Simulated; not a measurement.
# Cd₂SiO₄: crystal structure

Cd₂SiO₄ (space group Fddd, No. 70); a = 6.013 Å, b = 9.817 Å and c = 11.879 Å. Cell and atoms were relaxed with r²SCAN.

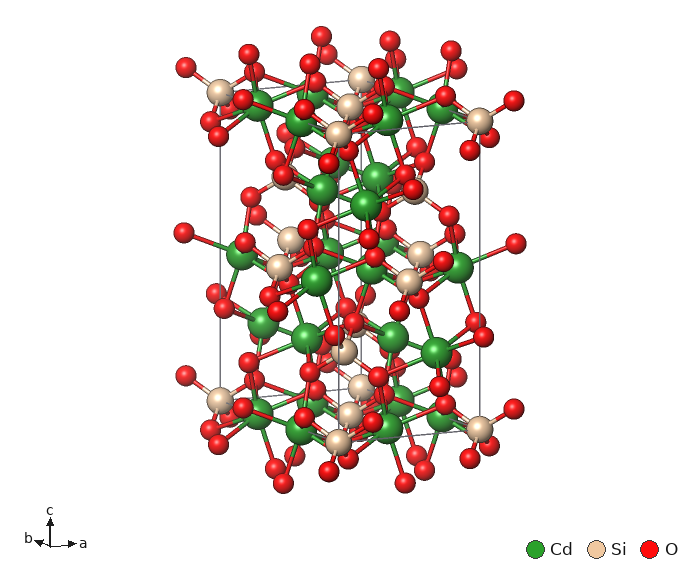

The frame is the conventional cell. Atoms beyond the cell are drawn where they complete the neighbours of those inside.

Each Cd has six O neighbours, two at 2.20 Å and four at 2.38–2.44 Å. Around each Si lie four O, at the corners of a distorted tetrahedron, 1.64 Å away. No two SiO₄ tetrahedra have an atom in common. Each O is bound to three Cd and one Si. Taken together, the bonds run through the whole crystal in three dimensions.

The conventional cell holds 8 formula units in 701.2 Å³, which makes a density of 6.00 g/cm³. The run says nothing on whether this crystal structure is the stable one.

Measured cost: 81 s on 4 threads of Arm Neoverse V2, shared host (cell relaxation, r2SCAN, Cd2SiO4, 14 atoms, k-mesh 6×6×6, cutoff 500 eV).
